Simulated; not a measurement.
Run report: C, field-gradient calculation

System: C (P6₃/mmc, 4 atoms in the cell).
Method: DFT, PBE, PAW with the program's default frozen-core files, scalar-relativistic, no spin polarisation.

The structure derives from an entry of the Crystallography Open Database. It belongs to a series of runs on one base structure; here: volume scaled by 1.01, PAW files. Figures and captions count atoms from 1; the log counts them from 0 in places.

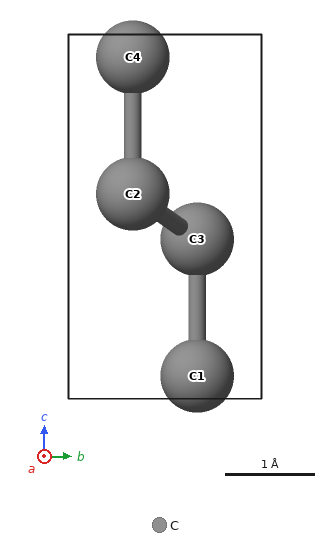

*The structure (ball-and-stick view of the cell of the calculation, along the a axis; atoms are numbered from 1 in the order of the input).*

Near neighbours in the crystal (not all of them lie inside the picture): C has 4 C at 1.55 Å.

### Input
```yaml
crystal:
  lattice:
    - [2.530477971, 0.0, 0.0]
    - [-1.2652389854, 2.1914582066, 0.0]
    - [0.0, 0.0, 4.132283157]
  atoms:
    - { symbol: C, position: [0.3333333333, 0.6666666667, 0.0625] }
    - { symbol: C, position: [0.6666666667, 0.3333333333, 0.5625] }
    - { symbol: C, position: [0.3333333333, 0.6666666667, 0.4375] }
    - { symbol: C, position: [0.6666666667, 0.3333333333, 0.9375] }
kpoints:
  mp_grid: { grid: [16, 16, 9] }
scf:
  occupations: { method: fermi_dirac, width: 0.05 }
hamiltonian:
  xc: pbe
  pseudopotentials: { kind: paw }
output:
  forces: true
  stress: true
  eigenvalues: true
  efg: { contact_densities: true }
  write_density: true
  write_potential: true
  elf: true
  volumetric_format: npy
```

Hardware: 1 thread of Arm Neoverse V2, 24 GiB of memory available, shared host.

Command:
```bash
dft run input.yaml --threads 1 --pin off --max-ram 4096MiB --backend cpu --events-out ev --progress --plain --runs-dir out
```

### The program's output
```
Engine: dft, aarch64-unknown-linux-gnu
Pseudopotentials: kind: paw
Pseudopotential: C, paw, valence charge 4, recommended cutoff 420 eV (normal), C.paw
Functional definition: PBE
  parameter kappa = 0.804
  parameter beta = 0.06672455060314922
  exchange = pbe_x(kappa = kappa, mu = beta*pi^2/3)
  correlation = pbe_c(beta = beta)
Crystal: 4 atoms, lattice volume = 22.915 Å³
Basis set: ecut = 420 eV, 451 PW (Γ), exchange–correlation on 36×36×60 points (8 copies of the dense FFT grid, shifted against one another)
Bands: 12, of which v1, the nominal top of the filled ones, is band 8 counted from 1 (7 counted from 0)
Symmetry: 24 space group operations
Space group: P63/mmc (ITA 194), of the structure as read, at distance tolerance 2.8e-5 Å
k-points: 150 of 2304
Non-local potential: C, projectors of the file, l = 0: 2, l = 1: 2, l = 2: 1
PAW form: soft (Blöchl's): semilocal exchange-correlation on the pseudo side does not see the compensation charge
PAW one-centre angular grid: C, 110 points (default); XC on 64 Gauss nodes
Initial density: superposition of atomic densities (neutral atoms: chi_scale 0, normalization atom), corrected by the library's trained network
Initial wavefunctions: pseudopotential atomic-orbital guess
Functional: x = pbe(κ = 0.804, μ = 0.2195149727645171), c = pbe(β = 0.06672455060314922)
SCF iter   1: F=—  HF=-1003.111241 eV  |F-HF|=—  |Δ(HF+E_count)|=         —  Δρ=3.47e-3  dr2=1.28e-3  ethr=1.77e-3  ⟨swp⟩=5.8  Hψ=10574  notcnv=0
preconditioner: auto → none  [insulator: Δε(μ)=3.507 eV  Ē_g=16.820 eV  σ=0.050 eV  W_gap=1.00  n_scr=2 (ndim 8)  ℏωp=31.0 eV  f_vac=0.000  D(μ)=0.00/eV (n_scr^D=0)  ε∞_Penn≈4.4]
SCF iter   2: F=—  HF=-1003.110967 eV  |F-HF|=—  |Δ(HF+E_count)|=   2.74e-4  Δρ=1.57e-3  dr2=2.05e-4  ethr=8.03e-6  ⟨swp⟩=2.0  Hψ=3702  notcnv=0
SCF iter   3: F=—  HF=-1003.111046 eV  |F-HF|=—  |Δ(HF+E_count)|=   7.89e-5  Δρ=2.25e-4  dr2=2.91e-6  ethr=1.28e-6  ⟨swp⟩=2.5  Hψ=2984  notcnv=0
SCF iter   4: F=—  HF=-1003.111044 eV  |F-HF|=—  |Δ(HF+E_count)|=   1.35e-6  Δρ=1.83e-5  dr2=6.75e-8  ethr=1.82e-8  ⟨swp⟩=2.6  Hψ=2992  notcnv=0
iter 5 did not close the SCF: its close was put off for the readings that it lacked (scf_convergence_deferred on its scf_iter line)
SCF iter   5: F=-1003.111044 eV  HF=-1003.111044 eV  |F-HF|=5.36e-10  |Δ(HF+E_count)|=   1.39e-8  Δρ=4.16e-6  dr2=2.80e-9  ethr=4.22e-10  ⟨swp⟩=2.4  Hψ=3045  notcnv=0
SCF iter   6: F=-1003.111044 eV  HF=-1003.111044 eV  |F-HF|=7.28e-12  |Δ(HF+E_count)|=  8.95e-10  Δρ=4.86e-7  dr2=2.88e-11  ethr=1.75e-11  ⟨swp⟩=4.8  Hψ=9114  notcnv=0
SCF 1 converged in 6 iterations: F = -1003.111044 eV  dr2 = 2.88e-11
  greatest PAW one-centre occupation: 0.643 electrons in one spin orbital (limit 2), on the C atom at site 3 (counted from 0), in its partial waves of l = 0
```

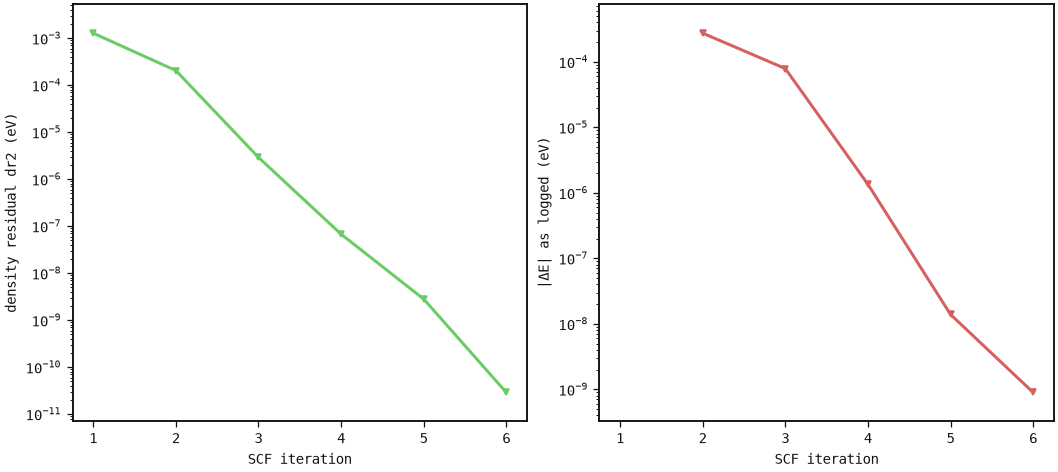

*Convergence of the self-consistent field: density residual dr2 and size of the energy change against the SCF iteration.*

The residual falls at every step.

```
SCF converged after 6 iterations
Free energy (F): -1003.111044 eV
Harris-Foulkes:  -1003.111044 eV  (|F-HF|=7.28e-12)
Internal energy: -1003.111044 eV  (E = F + TS)
E sigma→0 (E₀):  -1003.111044 eV
Fermi energy:    15.151064 eV
--- Per-component energies (eV) ---
  E_band       = 67.591078
  E_kinetic    = 367.852149
  E_local      = -248.339396  (includes V_loc(G=0)·N_el)
  E_nonlocal   = 106.491711
  E_hartree    = 54.806645
  E_xc         = -194.574805
  E_vxc        = -241.537169  (∫ρ·V_xc dr)
  E_paw        = -396.757826  (= ΣΔE_a)
  E_vpaw       = -26.489591  (= ΣTr[D̂ρ^β])
  E_aug_tail   = 0.000037  (compensation charges beyond the density's cutoff)
  E_ewald      = -692.589559
  E_smearing   = -0.000000  (= −TS)
  E_closure    = -0.000000  (closes the sum)
  Σ components = -1003.111044   (vs F -1003.111044, Δ=0.00e0)
--- Forces (eV/Å), atoms counted from 1 ---
  atom   1  C      0.00000000    -0.00000000     0.04041227
  atom   2  C     -0.00000000     0.00000000     0.04041227
  atom   3  C      0.00000000    -0.00000000    -0.04041227
  atom   4  C     -0.00000000     0.00000000    -0.04041227
  max |Σ_I F_I| component: 6.48e-17 eV/Å
--- Stress (GPa, compression-positive) ---
       -9.243743      -0.000000       0.000000
        0.000000      -9.243743       0.000000
        0.000000       0.000000      14.984462
  P = ⅓ Tr σ = -1.1677 GPa (-11.677 kbar)
--- PAW observables at the nuclei: V_zz in 10²¹ V/m², potentials from the cell's mean, atoms counted from 1 ---
  atom   1  C  V_zz =    +0.046592   η = 0.0000   by run symmetry: allowed
            electrostatic potential = -418.983949 V   contact ρ = 866.375147 e/Å³
  atom   2  C  V_zz =    +0.046592   η = 0.0000   by run symmetry: allowed
            electrostatic potential = -418.983949 V   contact ρ = 866.375147 e/Å³
  atom   3  C  V_zz =    +0.046592   η = 0.0000   by run symmetry: allowed
            electrostatic potential = -418.983949 V   contact ρ = 866.375147 e/Å³
  atom   4  C  V_zz =    +0.046592   η = 0.0000   by run symmetry: allowed
            electrostatic potential = -418.983949 V   contact ρ = 866.375147 e/Å³
--- Band table (eV; the first three rows and the last of 150) ---
  k-point 0: bands = ["-8.2311", "-2.4413", "-0.1661", "10.1750", "10.1750", "12.9770", "13.4243", "13.4243", "18.1722", "18.1722", "19.2356", "20.9322"]
  k-point 1: bands = ["-8.1459", "-3.1010", "0.6359", "10.2433", "10.2433", "12.4590", "13.2604", "13.2604", "18.3460", "18.3460", "19.4628", "20.9297"]
  k-point 2: bands = ["-7.8906", "-4.1859", "2.1438", "10.4458", "10.4458", "11.1590", "12.8425", "12.8425", "18.8056", "18.8056", "19.9276", "20.9170"]
  k-point 149: bands = ["-0.6797", "-0.2505", "0.9913", "1.4098", "3.8358", "4.5111", "9.0835", "9.2700", "21.0860", "21.1625", "21.9074", "23.7630"]
```

### File rho_z.tsv
```
# z_ang	rho[e/angstrom^3]
# format = dft-planar-average/11
# lattice	2.530477971	-0.000000000	0.000000000
# lattice	-1.265238985	2.191458207	0.000000000
# lattice	0.000000000	0.000000000	4.132283157
# sites	4
# site	6	0.000000000	1.460972138	0.258267697
# site	6	1.265238986	0.730486069	2.324409276
# site	6	0.000000000	1.460972138	1.807873881
# site	6	1.265238986	0.730486069	3.874015460
0.000000	1.091141e0
0.137743	1.041235e0
0.275486	9.153028e-1
0.413228	7.645658e-1
0.550971	6.272806e-1
0.688714	5.157568e-1
0.826457	4.349556e-1
0.964199	3.920057e-1
1.101942	3.920057e-1
1.239685	4.349556e-1
1.377428	5.157568e-1
1.515170	6.272806e-1
1.652913	7.645658e-1
1.790656	9.153028e-1
1.928399	1.041235e0
2.066142	1.091141e0
2.203884	1.041235e0
2.341627	9.153028e-1
2.479370	7.645658e-1
2.617113	6.272806e-1
2.754855	5.157568e-1
2.892598	4.349556e-1
3.030341	3.920057e-1
3.168084	3.920057e-1
3.305827	4.349556e-1
3.443569	5.157568e-1
3.581312	6.272806e-1
3.719055	7.645658e-1
3.856798	9.153028e-1
3.994540	1.041235e0
```

### File v_z.tsv
```
# z_ang	v_es[eV]	v_tot[eV]
# format = dft-planar-average/11
# xc	pbe
# density_cutoff_ev	1680
# datasets	C=:simpson_from_first_knot:soft
# lattice	2.530477971	-0.000000000	0.000000000
# lattice	-1.265238985	2.191458207	0.000000000
# lattice	0.000000000	0.000000000	4.132283157
# sites	4
# site	6	0.000000000	1.460972138	0.258267697
# site	6	1.265238986	0.730486069	2.324409276
# site	6	0.000000000	1.460972138	1.807873881
# site	6	1.265238986	0.730486069	3.874015460
0.000000	-7.205679e0	-2.297253e1
0.137743	-6.448575e0	-2.200660e1
0.275486	-4.188033e0	-1.916303e1
0.413228	-9.153930e-1	-1.493171e1
0.550971	2.837708e0	-1.008034e1
0.688714	6.703709e0	-5.164940e0
0.826457	9.900283e0	-1.082576e0
0.964199	1.153440e1	9.180436e-1
1.101942	1.153440e1	9.180436e-1
1.239685	9.900283e0	-1.082576e0
1.377428	6.703709e0	-5.164940e0
1.515170	2.837708e0	-1.008034e1
1.652913	-9.153930e-1	-1.493171e1
1.790656	-4.188033e0	-1.916303e1
1.928399	-6.448575e0	-2.200660e1
2.066142	-7.205679e0	-2.297253e1
2.203884	-6.448575e0	-2.200660e1
2.341627	-4.188033e0	-1.916303e1
2.479370	-9.153930e-1	-1.493171e1
2.617113	2.837708e0	-1.008034e1
2.754855	6.703709e0	-5.164940e0
2.892598	9.900283e0	-1.082576e0
3.030341	1.153440e1	9.180436e-1
3.168084	1.153440e1	9.180436e-1
3.305827	9.900283e0	-1.082576e0
3.443569	6.703709e0	-5.164940e0
3.581312	2.837708e0	-1.008034e1
3.719055	-9.153930e-1	-1.493171e1
3.856798	-4.188033e0	-1.916303e1
3.994540	-6.448575e0	-2.200660e1
```

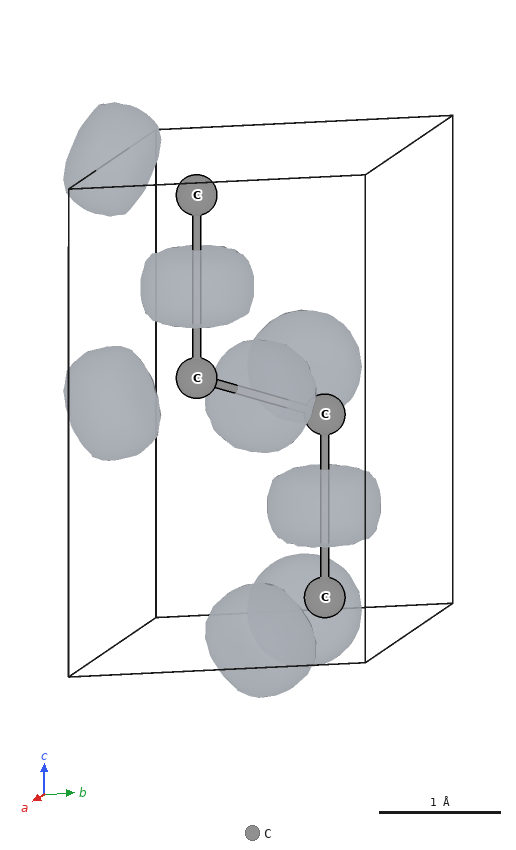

*Isosurface of the electron localisation function at 0.75 (grey), seen slightly off an axis. Only the valence region is drawn (cores and ρ < 0.01 e/Å³ removed). Sticks mark near contacts. The outline is the cell set on symmetry axes.*

Values along the shortest contacts: C–C (1.55 Å): the ELF peaks at about 0.95 between the atoms (a shared electron pair). In a PAW calculation such maps are meaningful between the atoms, not at the nuclei.

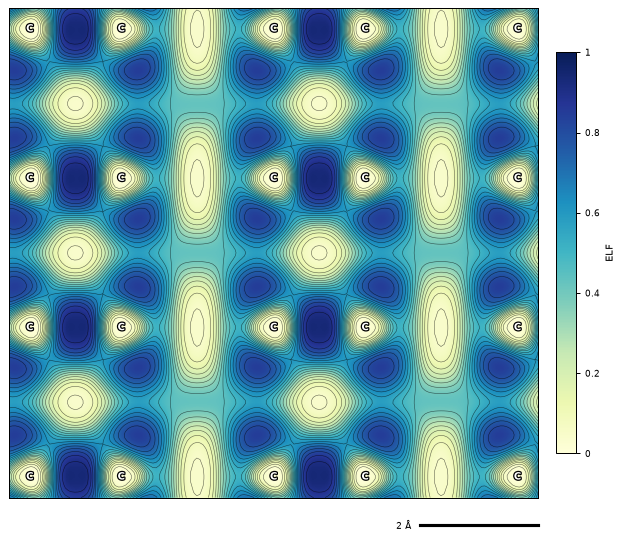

*ELF on the (11̄0) plane of the conventional cell.*

Atoms in the plane: C. C–C (1.55 Å): the ELF peaks at about 0.95 between the atoms, which marks a shared electron pair.

### Summary

| quantity | value |
| --- | --- |
| outcome | converged |
| space group (tolerance 0.01 Å) | P6₃/mmc (194) |
| electrons treated | 16 |
| free energy | −1003.1110 eV |
| Fermi energy | 15.151 eV |
| gap on the k-point mesh | 3.50 eV |
| pressure | −1.17 GPa |
| field gradient V_zz (10²¹ V/m²) | C 0.0466, C 0.0466, C 0.0466, C 0.0466 |
| largest force (length of the vector) | 0.040 eV/Å |
| wall time | 3.1 s |
| peak memory | 0.31 GiB |
